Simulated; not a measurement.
# Atoms in IrO₂

IrO₂, tetragonal, space group P4₂/mnm (No. 136), with a = 4.529 Å and c = 3.180 Å. Cell and atoms were relaxed with PBE.

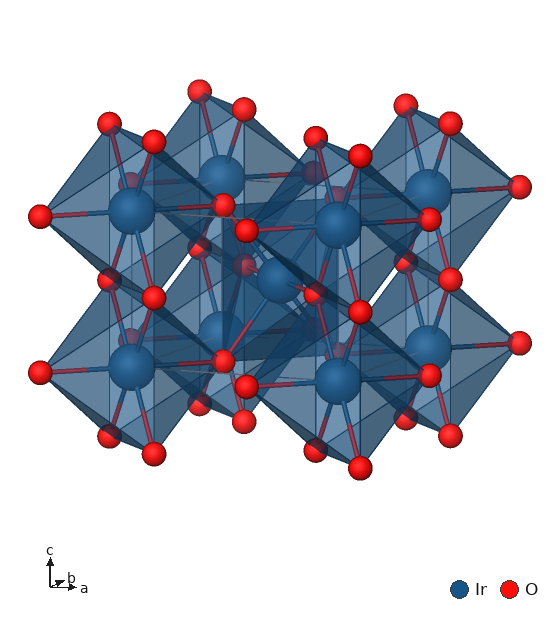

The Ir atoms sit inside the shaded polyhedra. The frame is the conventional cell. Atoms beyond the cell are drawn where they complete the neighbours of those inside.

Around each Ir lie six O, at the corners of a distorted octahedron, 1.98–2.01 Å away. The IrO₆ octahedra share edges and corners with one another. Each O is bound to three Ir. The bonds link all atoms into one three-dimensional net.

The conventional cell holds 2 formula units in 65.2 Å³, which makes a density of 11.42 g/cm³.

The run (cell relaxation, PBE, IrO2, 6 atoms, k-mesh 9×9×12, cutoff 420 eV) took 18 s on 1 thread of AMD EPYC 9R45 (Zen 5), shared host.
